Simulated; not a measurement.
## CdH2S2 (model structure): what the settings do to the optical spectrum

How far do the settings move the optical read-outs of CdH2S2 (model structure)? The cell was made here by substitution or stacking, whether or not such a phase is known.

Program: an electronic-structure code. Level of theory: DFT, PBE, plane-wave PAW, default files, scalar-relativistic, independent-particle optical response without local fields. Results are calculated unless marked as measured.

## Step 1: The structure

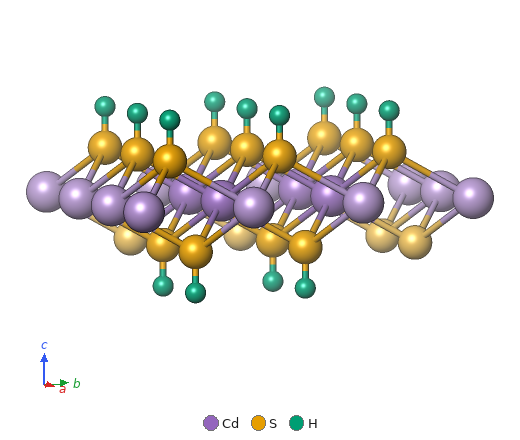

The starting structure, seen from the side, with the c axis up (cadmium purple, sulfur orange, hydrogen teal). 2×2×1 cells are drawn. Some periodic images of atoms are drawn too.

The cell holds 5 atoms: 1 Cd, 2 S and 2 H. Its edges and angles: a = 4.246 Å, b = 4.246 Å, c = 33.872 Å, α = 90.0°, β = 90.0°, γ = 120.0°. All O replaced by S in a single layer of CdH2O2. Vacuum lies along c. The height across the vacuum is the one that the program set for its solve, not the one typed.

Coordinates:

```cif
data_structure
_symmetry_space_group_name_H-M 'P 1'
_symmetry_Int_Tables_number 1
_cell_length_a 4.2457
_cell_length_b 4.2457
_cell_length_c 33.8716
_cell_angle_alpha 90.000
_cell_angle_beta 90.000
_cell_angle_gamma 120.000
_cell_volume 528.76
loop_
_atom_site_label
_atom_site_type_symbol
_atom_site_fract_x
_atom_site_fract_y
_atom_site_fract_z
_atom_site_occupancy
Cd1 Cd 0.33333 0.66667 0.29774 1
S2 S 0.00000 0.00000 0.33757 1
S3 S 0.66667 0.33333 0.25790 1
H4 H 0.00000 0.00000 0.37208 1
H5 H 0.66667 0.33333 0.22340 1
```

## Step 2: Relaxation

The structure was built or cut out here, so it is relaxed before any spectrum is computed.

This step: DFT, PBE, plane-wave PAW, default files, scalar-relativistic, relaxation.

File input.yaml:

```yaml
crystal:
  lattice:
    - [4.24567366, 0.0, 0.0]
    - [-2.12283683, 3.67686125, 0.0]
    - [0.0, 0.0, 20.16976015]
  atoms:
    - { symbol: Cd, position: [0.33333333, 0.66666667, 0.5] }
    - { symbol: S, position: [0.0, 0.0, 0.56689574] }
    - { symbol: S, position: [0.66666667, 0.33333333, 0.43310426] }
    - { symbol: H, position: [0.0, 0.0, 0.62483508] }
    - { symbol: H, position: [0.66666667, 0.33333333, 0.37516492] }
  periodic: [true, true, false]
kpoints:
  mp_grid: { grid: [7, 7, 1] }
scf:
  occupations: { method: fermi_dirac, width: 0.05 }
hamiltonian:
  xc: pbe
  pseudopotentials: { kind: paw }
output:
  forces: true
  stress: true
relax:
  f_tol: 0.02
  max_steps: 50
  cell: {}
```

Command:

```sh
$ dft run input.yaml --threads 4 --pin off --max-ram 8192MiB --backend cpu --events-out ev --progress --plain --runs-dir out
```

Numbers of over 12 decimals in the logs are rounded to 6 here.

Output:

```text
[...]
cell:  # Å, volume = 520.4354 Å³
    - [4.212117, 0, 0]
    - [-2.106058, 3.647800, 0]
    - [0, 0, 33.871574]
  atoms:
    - { symbol: Cd, position: [0.333333, 0.666667, 0.297739] }
    - { symbol: S, position: [4.331787676375581e-18, -1.3910959459235536e-17, 0.334763] }
    - { symbol: S, position: [0.666667, 0.333333, 0.260715] }
    - { symbol: H, position: [5.260920778562501e-18, -1.2052693254861705e-17, 0.374715] }
    - { symbol: H, position: [0.666667, 0.333333, 0.220763] }
[key lines of the parts left out:]
SCF converged after 6 iterations
Free energy (F): -10091.614492 eV
Fermi energy:    -3.622800 eV
P = ½ c Tr σ = 0.0199 N/m
```

Wall time 16 s (4 threads of Intel Xeon Platinum 8488C (Sapphire Rapids), shared host); peak memory 0.92 GiB; 36 s of CPU time.

With the open boundary the program solves in a cell lengthened to 33.9 Å along the normal; volumes below are of that cell.

Relaxation path:

| step | energy less that of the first step (eV) | largest force component (eV/Å) | volume (Å³) |
| --- | --- | --- | --- |
| 1 | 0.0000 | 7.9742 | 528.76 |
| 2 | -0.9309 | 2.8391 | 525.11 |
| 3 | -1.2019 | 0.8627 | 514.05 |
| 4 | -1.2243 | 0.2097 | 515.65 |
| 5 | -1.2264 | 0.0175 | 518.63 |
| 6 | -1.2265 | 0.0053 | 520.44 |
| 7* | -1.2259 | 0.0056 | 520.44 |

Relaxation steps marked * repeat the geometry before them on a plane-wave basis chosen anew for their cell, so energy and pressure can jump there.

The run keeps the 12 symmetry operations that it works with, so distortions that break them were not tested.

| cell as run | before | after | change |
| --- | --- | --- | --- |
| a (Å) | 4.246 | 4.212 | -0.8 % |
| b (Å) | 4.246 | 4.212 | -0.8 % |

The atoms that moved most (Å, along periodic axes as changes of fractional coordinates times the final cell, across vacuum about the mean position):

| atom | dx | dy | dz | length |
| --- | --- | --- | --- | --- |
| S2 | 0.000 | 0.000 | -0.095 | 0.095 |
| S3 | 0.000 | 0.000 | 0.095 | 0.095 |
| H5 | 0.000 | 0.000 | -0.089 | 0.089 |
| H4 | 0.000 | 0.000 | 0.089 | 0.089 |

The relaxed structure:

```cif
data_structure
_symmetry_space_group_name_H-M 'P 1'
_symmetry_Int_Tables_number 1
_cell_length_a 4.2121
_cell_length_b 4.2121
_cell_length_c 33.8716
_cell_angle_alpha 90.000
_cell_angle_beta 90.000
_cell_angle_gamma 120.000
_cell_volume 520.44
loop_
_atom_site_label
_atom_site_type_symbol
_atom_site_fract_x
_atom_site_fract_y
_atom_site_fract_z
_atom_site_occupancy
Cd1 Cd 0.33333 0.66667 0.29774 1
S2 S 0.00000 0.00000 0.33476 1
S3 S 0.66667 0.33333 0.26071 1
H4 H 0.00000 0.00000 0.37471 1
H5 H 0.66667 0.33333 0.22076 1
```

The relaxation ends with a largest force component of 0.0056 eV/Å.

## Step 3: Spectrum

The spectrum is a sum over vertical transitions between filled and empty bands at the fixed density, so many empty bands are needed.

This step: DFT, PBE, plane-wave PAW, default files, scalar-relativistic, independent-particle optical response without local fields.

File input.yaml:

```yaml
crystal:
  lattice:
    - [4.2121167649, 0.0, 0.0]
    - [-2.1060583825, 3.6478001221, 0.0]
    - [0.0, 0.0, 20.21]
  atoms:
    - { symbol: Cd, position: [0.3333333333, 0.6666666667, 0.5] }
    - { symbol: S, position: [0.0, 0.0, 0.5620511503] }
    - { symbol: S, position: [0.6666666667, 0.3333333333, 0.4379488497] }
    - { symbol: H, position: [0.0, 0.0, 0.6290105767] }
    - { symbol: H, position: [0.6666666667, 0.3333333333, 0.3709894233] }
kpoints:
  mp_grid: { grid: [7, 7, 1] }
scf:
  occupations: { method: fixed }
hamiltonian:
  xc: pbe
  pseudopotentials: { kind: paw }
output:
  optics:
    e_range: [0, 12]
    de: 0.05
    sigma: 0.05
    nscf_kmesh: { grid: [12, 12, 1] }
    bands: { spectra_wanted_up_to: 12 }
```

Output:

```text
[...]
Crystal: 5 atoms, lattice volume = 310.526 Å³
Basis set: ecut = 420 eV, 6013 PW (Γ)
Bands: 22, of which v1, the nominal top of the filled ones, is band 17 counted from 1 (16 counted from 0)
[...]
k-points: 8 of 49
[...]
SCF 1 converged in 10 iterations: F = -10091.614580 eV  dr2 = 1.38e-12
[...]
SCF converged after 10 iterations
Free energy (F): -10091.614580 eV
[...]
Fermi energy:    -2.270535 eV
[...]
(head of the table of spectra)
# eps_inf(xx yy zz) = 2.202588 2.202588 1.997148
# eps_inf_bands = all
# eps_inf_summed_bands(xx yy zz) = 2.163956 2.163956 1.962801
# eps_inf_completed(xx yy zz) = 2.202588 2.202588 1.997148
# k_sum = mesh_cells
# eps2_relative_error = 0.0005
# eps_inf_relative_error = 0.0041
# f_sum_n_eff(xx yy zz) = 15.121814 15.121814 15.934847 of n_electrons = 34.000000
# f_sum_n_eff_momentum_only(xx yy zz) = 16.372407 16.372407 17.576378
# n_bands = 58
# n_bands_set_by = photon_energy
# valid_up_to_ev = 16.478842
# evaluated_top_ev = 119.050000
# all_electron_strengths = true
# band_completion = completed
# lanczos_steps = 8
# wanted_up_to_ev = 12.000000
# change_inside_cells = 0.0002 (estimated)
```

It took 20 s on 4 threads; peak memory 1.3 GiB.

This step gave:

```
static polarisability along x                         : 1.934 Å
onset (0.5 % absorbance, or the direct gap if higher) : 2.641 eV
strongest absorbance peak                             : 5.249 eV
peak absorbance                                       : 20.38 %
least direct gap on the mesh                          : 2.556 eV
bands summed                                          : 58
spectra valid up to                                   : 16.48 eV
program's estimate of the k-sum error in Im epsilon   : 0.05 %
electrons in the f-sum                                : 15.12
```

The absorbance of the free sheet, E ∥ x or y has structure finer than the step of the table below, so its rows give means over 0.5 eV, whole bins alone (the curve runs from 0 to 12 eV). Peaks (eV: height): 5.25: 20.4, 6.45: 11.2, 7.00: 11.9, 9.55: 9.54, 11.80: 8.97.

Absorbance of the free sheet, E ∥ x or y against photon energy; means over each step:

| photon energy (eV) | absorbance of the free sheet, E ∥ x or y (%) |
| --- | --- |
| 2.0 | 0 |
| 2.5 | 0.202 |
| 3.0 | 2.14 |
| 3.5 | 2.33 |
| 4.0 | 3.69 |
| 4.5 | 7.85 |
| 5.0 | 10.1 |
| 5.5 | 10.4 |
| 6.0 | 5.55 |
| 6.5 | 8.04 |
| 7.0 | 10.0 |
| 7.5 | 7.75 |
| 8.0 | 8.38 |
| 8.5 | 8.07 |
| 9.0 | 8.05 |
| 9.5 | 6.78 |
| 10.0 | 6.20 |
| 10.5 | 5.66 |
| 11.0 | 4.71 |
| 11.5 | 7.03 |

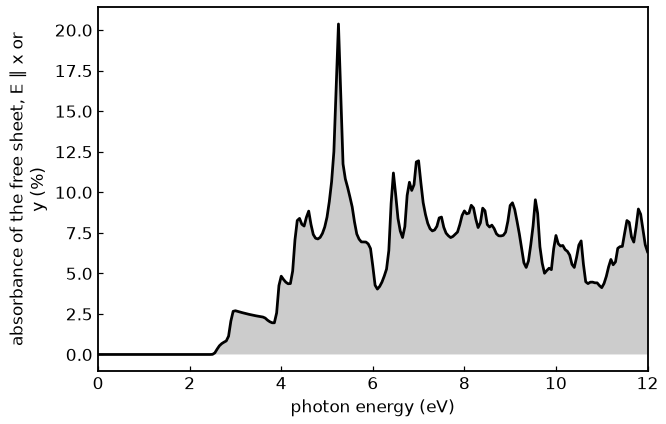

Absorbance of the free sheet, E ∥ x or y against photon energy.

## Step 4: Functional LDA

The cell stays as it is, so only the potential changes with the functional.

This step: DFT, LDA, plane-wave PAW, default files, scalar-relativistic, independent-particle optical response without local fields.

Changes to input.yaml since step 3:

```diff
@@ -16,3 +16,3 @@
 hamiltonian:
-  xc: pbe
+  xc: lda
   pseudopotentials: { kind: paw }
```

Output:

```text
[...]
Crystal: 5 atoms, lattice volume = 310.526 Å³
Basis set: ecut = 420 eV, 6013 PW (Γ)
Bands: 22, of which v1, the nominal top of the filled ones, is band 17 counted from 1 (16 counted from 0)
[...]
k-points: 8 of 49
[...]
SCF 1 converged in 10 iterations: F = -9889.100546 eV  dr2 = 9.40e-13
[...]
SCF converged after 10 iterations
Free energy (F): -9889.100546 eV
[...]
Fermi energy:    -2.419641 eV
[...]
(head of the table of spectra)
# eps_inf(xx yy zz) = 2.316542 2.316542 2.041757
# eps_inf_bands = all
# eps_inf_summed_bands(xx yy zz) = 2.278081 2.278081 2.007323
# eps_inf_completed(xx yy zz) = 2.316542 2.316542 2.041757
# k_sum = mesh_cells
# eps2_relative_error = 0.0006
# eps_inf_relative_error = 0.0041
# f_sum_n_eff(xx yy zz) = 15.206670 15.206670 15.981222 of n_electrons = 34.000000
# f_sum_n_eff_momentum_only(xx yy zz) = 16.515357 16.515357 17.678882
# n_bands = 58
# n_bands_set_by = photon_energy
# valid_up_to_ev = 16.374639
# evaluated_top_ev = 118.950000
# all_electron_strengths = true
# band_completion = completed
# lanczos_steps = 8
# wanted_up_to_ev = 12.000000
# change_inside_cells = 0.0002 (estimated)
```

Wall time 15 s (4 threads); peak memory 1.6 GiB; 55 s of CPU time.

Numbers from this step:

* static polarisability along x: 2.117 Å
* onset (0.5 % absorbance, or the direct gap if higher): 2.431 eV
* strongest absorbance peak: 5.055 eV
* peak absorbance: 20.52 %
* least direct gap on the mesh: 2.335 eV
* spectra valid up to: 16.37 eV
* program's estimate of the k-sum error in Im epsilon: 0.06 %
* electrons in the f-sum: 15.21

The absorbance of the free sheet has structure finer than the step of the table below, so its rows give means over 1 eV, whole bins alone (the curve runs from 0 to 12 eV). Peaks (eV: height): base run 5.2: 20.4, 6.5: 11.2, 7.0: 11.9, 9.6: 9.54, 11.8: 8.97; functional LDA 5.0: 20.5, 6.3: 10.5, 6.8: 11.9, 9.4: 9.50, 10.4: 7.14, 11.7: 8.22.

The runs together. Table of absorbance of the free sheet by photon energy; means over each step:

| photon energy (eV) | base run (%) | functional LDA (%) |
| --- | --- | --- |
| 1 | 0 | 0 |
| 2 | 2.2e-4 | 0.0747 |
| 3 | 1.78 | 2.26 |
| 4 | 4.32 | 5.79 |
| 5 | 10.3 | 10.6 |
| 6 | 6.76 | 6.50 |
| 7 | 9.05 | 9.03 |
| 8 | 8.18 | 8.35 |
| 9 | 7.50 | 7.41 |
| 10 | 6.43 | 6.17 |
| 11 | 5.31 | 5.29 |

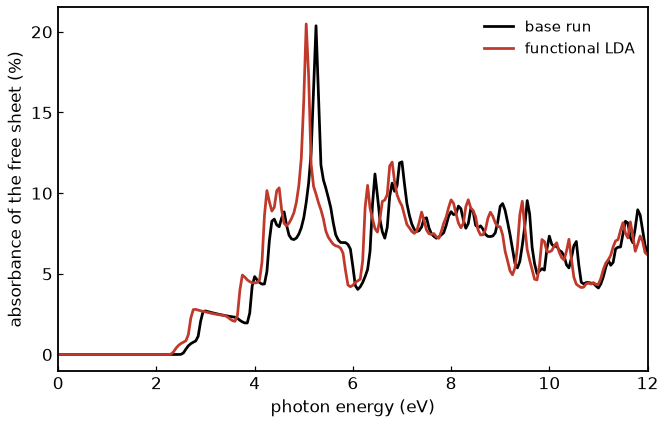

Absorbance of the free sheet, plotted against photon energy.

The static polarisability goes from 1.93 to 2.12 Å, the least direct gap goes from 2.56 to 2.33 eV, the onset goes from 2.64 to 2.43 eV and the strongest peak goes from 5.25 to 5.05 eV, in 75 % of the base run's time.

## Step 5: Functional PBEsol

Another local or semilocal functional on the same cell shows how much of the result is the choice of functional.

This step: DFT, PBEsol, plane-wave PAW, default files, scalar-relativistic, independent-particle optical response without local fields.

Changes to input.yaml since step 4:

```diff
@@ -16,3 +16,3 @@
 hamiltonian:
-  xc: lda
+  xc: pbesol
   pseudopotentials: { kind: paw }
```

Output:

```text
[...]
Crystal: 5 atoms, lattice volume = 310.526 Å³
Basis set: ecut = 420 eV, 6013 PW (Γ)
Bands: 22, of which v1, the nominal top of the filled ones, is band 17 counted from 1 (16 counted from 0)
[...]
k-points: 8 of 49
[...]
SCF 1 converged in 10 iterations: F = -9986.349735 eV  dr2 = 8.36e-13
[...]
SCF converged after 10 iterations
Free energy (F): -9986.349735 eV
[...]
Fermi energy:    -2.269157 eV
[...]
(head of the table of spectra)
# eps_inf(xx yy zz) = 2.250328 2.250328 2.014790
# eps_inf_bands = all
# eps_inf_summed_bands(xx yy zz) = 2.211770 2.211770 1.980423
# eps_inf_completed(xx yy zz) = 2.250328 2.250328 2.014790
# k_sum = mesh_cells
# eps2_relative_error = 0.0005
# eps_inf_relative_error = 0.0041
# f_sum_n_eff(xx yy zz) = 15.185109 15.185109 15.977607 of n_electrons = 34.000000
# f_sum_n_eff_momentum_only(xx yy zz) = 16.433592 16.433592 17.612594
# n_bands = 58
# n_bands_set_by = photon_energy
# valid_up_to_ev = 16.368717
# evaluated_top_ev = 118.950000
# all_electron_strengths = true
# band_completion = completed
# lanczos_steps = 8
# wanted_up_to_ev = 12.000000
# change_inside_cells = 0.0002 (estimated)
```

Wall time 15 s (4 threads); peak memory 1.5 GiB; 56 s of CPU time.

This step gave:

| Property | Result |
| --- | --- |
| static polarisability along x | 2.011 Å |
| onset (0.5 % absorbance, or the direct gap if higher) | 2.582 eV |
| strongest absorbance peak | 5.188 eV |
| peak absorbance | 20.45 % |
| least direct gap on the mesh | 2.494 eV |
| program's estimate of the k-sum error in Im epsilon | 0.05 % |
| electrons in the f-sum | 15.19 |

The absorbance of the free sheet has structure finer than the step of the table below, so its rows give means over 1 eV, whole bins alone (the curve runs from 0 to 12 eV). Peaks (eV: height): base run 5.2: 20.4, 6.5: 11.2, 7.0: 11.9, 9.6: 9.54, 11.8: 8.97; functional PBEsol 5.2: 20.2, 6.4: 10.5, 6.8: 12.1, 9.5: 9.47, 10.4: 7.73, 11.8: 8.49.

The runs together. The absorbance of the free sheet by photon energy; means over each step:

| photon energy (eV) | base run (%) | functional PBEsol (%) |
| --- | --- | --- |
| 1 | 0 | 0 |
| 2 | 2.2e-4 | 0.00450 |
| 3 | 1.78 | 1.94 |
| 4 | 4.32 | 4.90 |
| 5 | 10.3 | 10.6 |
| 6 | 6.76 | 6.81 |
| 7 | 9.05 | 8.99 |
| 8 | 8.18 | 8.17 |
| 9 | 7.50 | 7.57 |
| 10 | 6.43 | 6.44 |
| 11 | 5.31 | 5.19 |

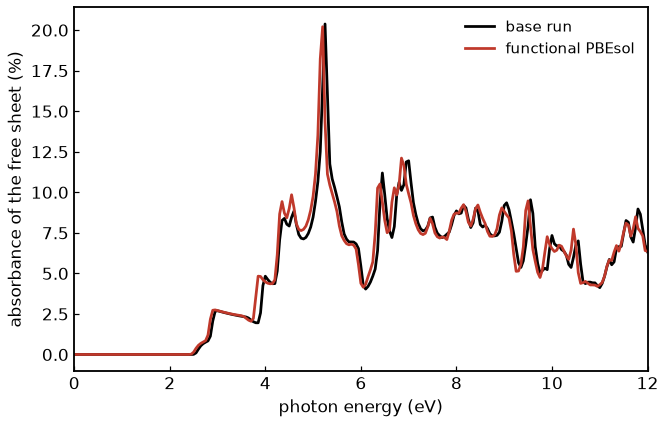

Absorbance of the free sheet, plotted against photon energy.

The static polarisability goes from 1.93 to 2.01 Å, the least direct gap goes from 2.56 to 2.49 eV, the onset goes from 2.64 to 2.58 eV and the strongest peak goes from 5.25 to 5.19 eV, in 77 % of the base run's time.

## Step 6: Runs side by side

Times are for 4 threads of Intel Xeon Platinum 8488C (Sapphire Rapids), shared host. Results by setting:

| no. | run | static polarisability along x (Å) | least direct gap on the mesh (eV) | onset (0.5 % absorbance, or the direct gap if higher) (eV) | strongest absorbance peak (eV) | time | memory (GiB) |
| --- | --- | --- | --- | --- | --- | --- | --- |
| 1 | spectrum | 1.934 | 2.556 | 2.641 | 5.249 | 20 s | 1.3 |
| 2 | functional LDA | 2.117 | 2.335 | 2.431 | 5.055 | 15 s | 1.6 |
| 3 | functional PBEsol | 2.011 | 2.494 | 2.582 | 5.188 | 15 s | 1.5 |

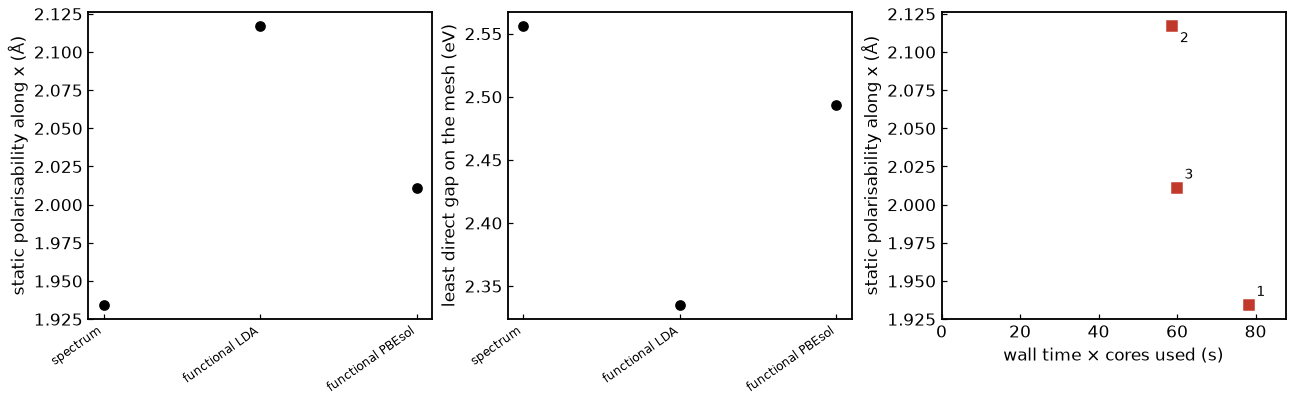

The series as plots; the last panel sets the first result against cost, with the runs numbered as in the table.

## Step 7: Results

| Quantity | Value |
| --- | --- |
| static polarisability along x | 1.93 Å |
| onset (0.5 % absorbance, or the direct gap if higher) | 2.64 eV |
| strongest absorbance peak | 5.25 eV |
| peak absorbance | 20.4 % |

In words: The static polarisability moves most in “functional LDA” (+9 %) and “functional PBEsol” (+4 %). In the base run the highest peak of the absorbance is 20.4 % of normally incident light, at 5.25 eV (E ∥ x, up to 12 eV). Across the runs of step 6 the static polarisability along x runs from 1.93 Å (spectrum) to 2.12 Å (functional LDA). Excitons and phonon-assisted transitions are missing, and so are local fields; PBE gaps are as a rule too small, which pulls the onset down and the polarisability up. In the base run ε includes the program's bounded estimate of what the bands above those summed add. In the base run the cell is 20.2 Å high, and the in-plane polarisability is (ε − 1) times that height over 4π; a run in another cell uses its own height.

[Logs are printed without paths, hosts, clocks, repeated set-up lines and the standing remarks that a program may print on its own settings, such as how far it seeks lower states.]

[Hosts, paths, dates, database ids (printed as entryN), source tags and the programs' standing remarks are cut or masked in the printed files.]
